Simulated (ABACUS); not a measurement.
## Run report: Ti, band-structure run

Ti (1 atom in the cell), computed with Kohn-Sham DFT of a periodic cell, WC, PseudoDojo NC SR 0.5 PBE standard, no spin polarisation (ABACUS 3.10.1).

The structure derives from an entry of the Crystallography Open Database. It belongs to a series of runs on one base structure; here: bands on the converged density.

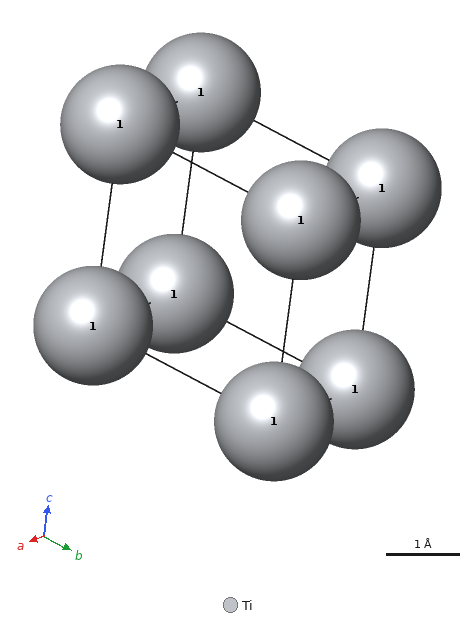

**Figure 1.** The structure (spheres-only view of the cell of the calculation, seen slightly off an axis; atoms are numbered from 1 in the order of the input).

### The input
```
INPUT_PARAMETERS
suffix              Ti
calculation         nscf
basis_type          pw
pseudo_dir          ./
symmetry            -1
dft_functional      wc
ecutwfc             84.0
pseudo_rcut         10
nspin               1
nbands              16
ks_solver           dav
smearing_method     fd
smearing_sigma      0.00367493
scf_thr             1e-08
scf_nmax            100
mixing_type         broyden
mixing_beta         0.7
init_chg            file
pw_diag_thr         1e-07
out_band            1
kpar                4
```

### File STRU
```
ATOMIC_SPECIES
Ti 47.8670 Ti.upf

LATTICE_CONSTANT
1.8897261246

LATTICE_VECTORS
-1.6410000000 1.6410000000 1.6410000000
1.6410000000 -1.6410000000 1.6410000000
1.6410000000 1.6410000000 -1.6410000000

ATOMIC_POSITIONS
Direct

Ti
0.0
1
0.0000000000 0.0000000000 0.0000000000 1 1 1
```

### File KPT
```
K_POINTS
8
Line
0.00000000 0.00000000 0.00000000 10 // G
0.50000000 -0.50000000 0.50000000 10 // H
0.00000000 0.00000000 0.50000000 10 // N
0.00000000 0.00000000 0.00000000 10 // G
0.25000000 0.25000000 0.25000000 10 // P
0.50000000 -0.50000000 0.50000000 1 // H
0.25000000 0.25000000 0.25000000 10 // P
0.00000000 0.00000000 0.50000000 1 // N
```

Run on 4 threads of Intel Xeon (Sapphire Rapids), 16 GiB of memory available, shared host.

Command:
```bash
OMP_NUM_THREADS=1 mpirun -np 4 abacus > log
```

### Log
```
ABACUS v3.10.1

               Atomic-orbital Based Ab-initio Computation at UStc

 ------------------------------------------------------------------------------------

 READING GENERAL INFORMATION
                           global_out_dir = OUT.Ti/
                           global_in_card = INPUT
                               pseudo_dir = ./
                              orbital_dir =
                                    DSIZE = 4
                                    GSIZE = 1

 READING UNITCELL INFORMATION
                                    ntype = 1
                  lattice constant (Bohr) = 1.88973
              lattice constant (Angstrom) = 1

 READING ATOM TYPE 1
                               atom label = Ti
                      L=0, number of zeta = 1
                      L=1, number of zeta = 1
                      L=2, number of zeta = 1
             number of atom for this type = 1

                        TOTAL ATOM NUMBER = 1
DIRECT COORDINATES
    atom                   x                   y                   z     mag                  vx                  vy                  vz
taud_Ti1            0.0000000000        0.0000000000        0.0000000000  0.0000        0.0000000000        0.0000000000        0.0000000000

                          Volume (Bohr^3) = 119.284
                             Volume (A^3) = 17.676

 Lattice vectors: (Cartesian coordinate: in unit of a_0)
               -1.641              +1.641              +1.641
               +1.641              -1.641              +1.641
               +1.641              +1.641              -1.641
 Reciprocal vectors: (Cartesian coordinate: in unit of 2 pi/a_0)
                   +0           +0.304692           +0.304692
            +0.304692                  +0           +0.304692
            +0.304692           +0.304692                  +0
 The esolver type has been set to : ksdft_pw

                PAO radial cut off (Bohr) = 10

 Read in pseudopotential file is Ti.upf
                     pseudopotential type = NC
          exchange-correlation functional = PBE
                 nonlocal core correction = 1
                        valence electrons = 12
                                     lmax = 2
                           number of zeta = 4
                     number of projectors = 6
                           L of projector = 0
                           L of projector = 0
                           L of projector = 1
                           L of projector = 1
                           L of projector = 2
                           L of projector = 2
 XC functional updated to : wc
          exchange-correlation functional = WC
     initial pseudo atomic orbital number = 10

 SETUP THE ELECTRONS NUMBER
            electron number of element Ti = 12
      total electron number of element Ti = 12
            AUTOSET number of electrons:  = 12
                           occupied bands = 6
                                   NBANDS = 16
                                   NLOCAL = 9

%%%%%%%%%%%%%%%%%%%%%%%%%%%%%%%%%%%%%%%%%%%%%%%%%%%%%%%%%%%%%%%%%%%%%%%%%%%%%%%%%%%%%%%%%%%%%%%%%%%%%%%%%%
 Warning: the number of valence electrons in pseudopotential > 4 for Ti: [Ar] 3d2 4s2
 Pseudopotentials with additional electrons can yield (more) accurate outcomes, but may be less efficient.
 If you're confident that your chosen pseudopotential is appropriate, you can safely ignore this warning.
%%%%%%%%%%%%%%%%%%%%%%%%%%%%%%%%%%%%%%%%%%%%%%%%%%%%%%%%%%%%%%%%%%%%%%%%%%%%%%%%%%%%%%%%%%%%%%%%%%%%%%%%%%

 SETUP THE PLANE WAVE BASIS
 energy cutoff for charge/potential (unit:Ry) = 336
            fft grid for charge/potential = [ 32, 32, 32 ]
                        fft grid division = [ 1, 1, 1 ]
        big fft grid for charge/potential = [ 32, 32, 32 ]
                                     nbxx = 32768
                                     nrxx = 32768

 SETUP PLANE WAVES FOR CHARGE/POTENTIAL
                    number of plane waves = 12479
                         number of sticks = 727

 PARALLEL PW FOR CHARGE/POTENTIAL
     PROC   COLUMNS(POT)             PW
        1            727          12479
 --------------- sum -------------------
        1            727          12479
                            number of |g| = 152
                                  max |g| = 30.265
                                  min |g| = 0

----------- Double Check Mixing Parameters Begin ------------
mixing_type: broyden
mixing_beta: 0.7
mixing_gg0: 1
mixing_gg0_min: 0.1
mixing_ndim: 8
----------- Double Check Mixing Parameters End ------------

 SETUP K-POINTS
                                    nspin = 1
                                   nkstot = 62
K-POINTS DIRECT COORDINATES
 KPOINTS    DIRECT_X    DIRECT_Y    DIRECT_Z  WEIGHT
       1  0.00000000  0.00000000  0.00000000  1.0000
       2  0.05000000 -0.05000000  0.05000000  1.0000
       3  0.10000000 -0.10000000  0.10000000  1.0000
       4  0.15000000 -0.15000000  0.15000000  1.0000
       5  0.20000000 -0.20000000  0.20000000  1.0000
       6  0.25000000 -0.25000000  0.25000000  1.0000
       7  0.30000000 -0.30000000  0.30000000  1.0000
       8  0.35000000 -0.35000000  0.35000000  1.0000
       9  0.40000000 -0.40000000  0.40000000  1.0000
      10  0.45000000 -0.45000000  0.45000000  1.0000
      11  0.50000000 -0.50000000  0.50000000  1.0000
      12  0.45000000 -0.45000000  0.50000000  1.0000
      13  0.40000000 -0.40000000  0.50000000  1.0000
      14  0.35000000 -0.35000000  0.50000000  1.0000
      15  0.30000000 -0.30000000  0.50000000  1.0000
      16  0.25000000 -0.25000000  0.50000000  1.0000
      17  0.20000000 -0.20000000  0.50000000  1.0000
      18  0.15000000 -0.15000000  0.50000000  1.0000
      19  0.10000000 -0.10000000  0.50000000  1.0000
      20  0.05000000 -0.05000000  0.50000000  1.0000
      21  0.00000000  0.00000000  0.50000000  1.0000
      22  0.00000000  0.00000000  0.45000000  1.0000
      23  0.00000000  0.00000000  0.40000000  1.0000
      24  0.00000000  0.00000000  0.35000000  1.0000
      25  0.00000000  0.00000000  0.30000000  1.0000
      26  0.00000000  0.00000000  0.25000000  1.0000
      27  0.00000000  0.00000000  0.20000000  1.0000
      28  0.00000000  0.00000000  0.15000000  1.0000
      29  0.00000000  0.00000000  0.10000000  1.0000
      30  0.00000000  0.00000000  0.05000000  1.0000
[... 32 further k points ...]

           k-point number in this process = 16
       minimum distributed K point number = 15

[... K-POINTS CARTESIAN COORDINATES: 16 rows ...]

[... K-POINTS DIRECT COORDINATES: 16 rows ...]

 SETUP PLANE WAVES FOR WAVE FUNCTIONS
     energy cutoff for wavefunc (unit:Ry) = 84
              fft grid for wave functions = [ 32, 32, 32 ]
                    number of plane waves = 2123
                         number of sticks = 221

 PARALLEL PW FOR WAVE FUNCTIONS
     PROC   COLUMNS(POT)             PW
        1            221           2123
 --------------- sum -------------------
        1            221           2123

 SETUP NONLOCAL PSEUDOPOTENTIALS IN PLANE WAVE BASIS
 Ti non-local projectors:
 projector 1 L=0
 projector 2 L=0
 projector 3 L=1
 projector 4 L=1
 projector 5 L=2
 projector 6 L=2
      TOTAL NUMBER OF NONLOCAL PROJECTORS = 18

 Init Non-Local PseudoPotential table :
 Init Non-Local-Pseudopotential done.

                                     npwx = 1566

 Make real space PAO into reciprocal space.
       max mesh points in Pseudopotential = 1001
     dq(describe PAO in reciprocal space) = 0.01
                                    max q = 1104

 number of pseudo atomic orbitals for Ti is 4
WARNING: norm of atomic wavefunction # 3 of atomic type Ti is 0.999984, renormalized
WARNING: norm of atomic wavefunction # 4 of atomic type Ti is 0.999619, renormalized

 -------------------------------------------
 NONSELF-CONSISTENT
 -------------------------------------------
                                 init_chg = file
 try to read charge from file
 Read in the charge density: OUT.Ti//Ti-CHARGE-DENSITY.restart

 PW ALGORITHM --------------- ION=   1  ELEC=   1--------------------------------
 k(1/62) Iter steps (avg)=21 threshold=1e-07
 k(2/62) Iter steps (avg)=20 threshold=1e-07
 k(3/62) Iter steps (avg)=11 threshold=1e-07
 k(4/62) Iter steps (avg)=9 threshold=1e-07
 k(5/62) Iter steps (avg)=9 threshold=1e-07
 k(6/62) Iter steps (avg)=22 threshold=1e-07
 k(7/62) Iter steps (avg)=16 threshold=1e-07
 k(8/62) Iter steps (avg)=11 threshold=1e-07
 k(9/62) Iter steps (avg)=10 threshold=1e-07
 k(10/62) Iter steps (avg)=10 threshold=1e-07
 k(11/62) Iter steps (avg)=11 threshold=1e-07
 k(12/62) Iter steps (avg)=11 threshold=1e-07
 k(13/62) Iter steps (avg)=10 threshold=1e-07
 k(14/62) Iter steps (avg)=10 threshold=1e-07
 k(15/62) Iter steps (avg)=10 threshold=1e-07
 k(16/62) Iter steps (avg)=9 threshold=1e-07
[... levels at 16 k points of this process ...]

 Density error is 0.00000000000
                          Error Threshold = 1.00000000000e-07
----------------------------------------------------------
     Energy           Rydberg                 eV
----------------------------------------------------------
 E_KohnSham     -118.6774662076      -1614.6897646262
 E_KS(sigma->0) -118.6772572415      -1614.6869214955
 E_Harris       -118.6774662076      -1614.6897646262
 E_band         -11.8810297684       -161.6497029578
 E_one_elec     -41.2340927830       -561.0186137094
 E_Hartree      24.3836246391        331.7562329852
 E_xc           -17.3308109177       -235.7977794413
 E_Ewald        -84.4957692137       -1149.6239181993
 E_entropy(-TS) -0.0004179324        -0.0056862614
 E_descf        0.0000000000         0.0000000000
 E_exx          0.0000000000         0.0000000000
 E_Fermi        0.9429568402         12.8295859949
----------------------------------------------------------

 charge density convergence is achieved
 final etot is -1614.6897646 eV
 EFERMI = 12.829585995 eV

 STATE ENERGY(eV) AND OCCUPATIONS    NSPIN == 1
 1/16 kpoint (Cartesian) = 0.0000 0.0000 0.0000 (1505 pws)
       1       -43.6695      0.0322581
       2       -19.5784      0.0322581
       3       -19.5784      0.0322581
       4       -19.5784      0.0322581
       5        6.85079      0.0322581
       6        13.7493    3.31121e-10
       7        13.7493    3.31121e-10
       8        13.7493    3.31078e-10
       9        15.4995    2.07938e-25
      10        15.4995    2.07938e-25
      11        30.1087        0.00000
      12        30.1087        0.00000
      13        30.1087        0.00000
      14        35.9154        0.00000
      15        35.9154        0.00000
      16        39.2087        0.00000

 2/16 kpoint (Cartesian) = 0.0000 0.030469 0.0000 (1525 pws)
       1       -43.6634      0.0322581
       2       -19.6011      0.0322581
       3       -19.5886      0.0322581
       4       -19.5886      0.0322581
       5        7.01937      0.0322581
       6        13.7332    4.56970e-10
       7        13.7332    4.56970e-10
       8        13.8120    9.45401e-11
       9        15.3530    3.89444e-24
      10        15.5533    7.08534e-26
      11        29.7322        0.00000
      12        30.2527        0.00000
      13        30.2527        0.00000
      14        34.7265        0.00000
      15        36.7336        0.00000
      16        37.4694        0.00000

 3/16 kpoint (Cartesian) = 0.0000 0.060938 0.0000 (1529 pws)
       1       -43.6462      0.0322581
       2       -19.6633      0.0322581
       3       -19.6185      0.0322581
       4       -19.6185      0.0322581
       5        7.50839      0.0322581
       6        13.7046    8.09991e-10
       7        13.7046    8.09991e-10
       8        13.9959    2.38724e-12
       9        14.9378    1.57403e-20
      10        15.6988    3.85975e-27
      11        29.0127        0.00000
      12        30.4984        0.00000
      13        30.4984        0.00000
      14        32.6602        0.00000
      15        36.0930        0.00000
      16        36.0930        0.00000

 4/16 kpoint (Cartesian) = 0.0000 0.091408 0.0000 (1533 pws)
       1       -43.6199      0.0322581
       2       -19.7498      0.0322581
       3       -19.6656      0.0322581
       4       -19.6656      0.0322581
       5        8.26613      0.0322581
       6        13.7121    6.96698e-10
       7        13.7121    6.96698e-10
       8        14.2887    6.83487e-15
       9        14.3200    3.65809e-15
      10        15.8922    8.08095e-29
      11        28.3752        0.00000
      12        30.2367        0.00000
      13        30.2367        0.00000
      14        30.6721        0.00000
      15        35.6728        0.00000
      16        35.6728        0.00000

 5/16 kpoint (Cartesian) = 0.0000 0.12188 0.0000 (1545 pws)
       1       -43.5880      0.0322581
       2       -19.8413      0.0322581
       3       -19.7260      0.0322581
       4       -19.7260      0.0322581
       5        9.19674      0.0322581
       6        13.5889    8.19353e-09
       7        13.8117    9.50749e-11
       8        13.8117    9.50749e-11
       9        14.6692    3.38678e-18
      10        16.0864    1.66205e-30
      11        27.9293        0.00000
      12        29.0924        0.00000
      13        29.0993        0.00000
      14        29.0993        0.00000
      15        36.5172        0.00000
      16        36.5172        0.00000

 6/16 kpoint (Cartesian) = 0.0000 0.15235 0.0000 (1541 pws)
       1       -43.5542      0.0322581
       2       -19.9207      0.0322581
       3       -19.7943      0.0322581
       4       -19.7943      0.0322581
       5        10.1345      0.0322581
       6        12.8345      0.0153438
       7        14.0486    8.32402e-13
       8        14.0486    8.32402e-13
       9        15.1072    5.31201e-22
      10        16.3068    2.02457e-32
      11        27.5013        0.00000
      12        27.5013        0.00000
      13        27.6591        0.00000
      14        28.0916        0.00000
      15        38.1456        0.00000
      16        38.1456        0.00000

[... levels at 10 further k points ...]

 --------------------------------------------
 !FINAL_ETOT_IS -1614.689764626189 eV
 --------------------------------------------

 Output bands in file: OUT.Ti/BANDS_1.dat
```

### Key numbers

| quantity | value |
| --- | --- |
| outcome | converged |
| space group (tolerance 0.01 Å) | Im-3m (229) |
| electrons treated | 12 |
| Fermi energy of the self-consistent step | 12.791 eV |
| wall time | 1.3 s (CPU time 4.9 s) |
| peak memory | 0.36 GiB |
